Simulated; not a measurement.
# Structure of B₆P

B₆P in the trigonal space group R3̄m; a = 5.928 Å and c = 11.697 Å. This is the relaxed structure, by LDA.

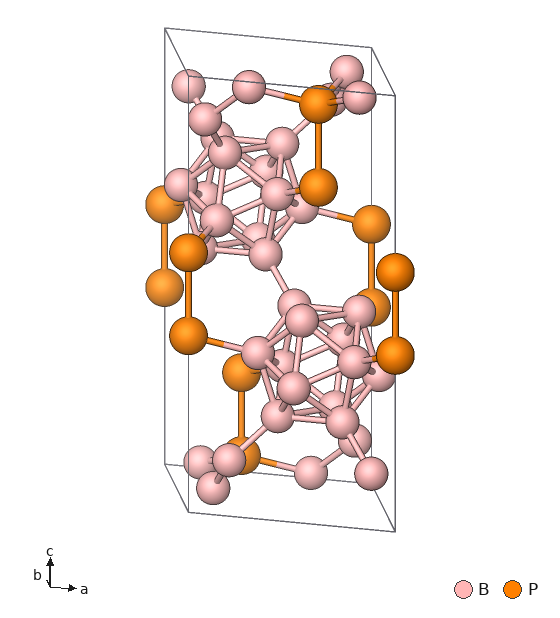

Thin lines mark the conventional cell.

Of the 36 B atoms in the cell, 18 have five B and one P neighbours, five at 1.73–1.78 Å and one at 1.90 Å. The other 18 have six B neighbours, four at 1.72–1.78 Å and two at 1.85 Å. Each P has three B and one P neighbours, three at 1.90 Å and one at 2.23 Å, at the corners of a distorted tetrahedron. Taken together, the bonds run through the whole crystal in three dimensions.

The conventional cell holds 6 formula units in 356.0 Å³, which makes a density of 2.68 g/cm³.

Run time: 9.3 s on 8 threads of Arm Neoverse V2, shared host (cell relaxation, LDA, B6P, 14 atoms, k-mesh 6×6×6, cutoff 420 eV).
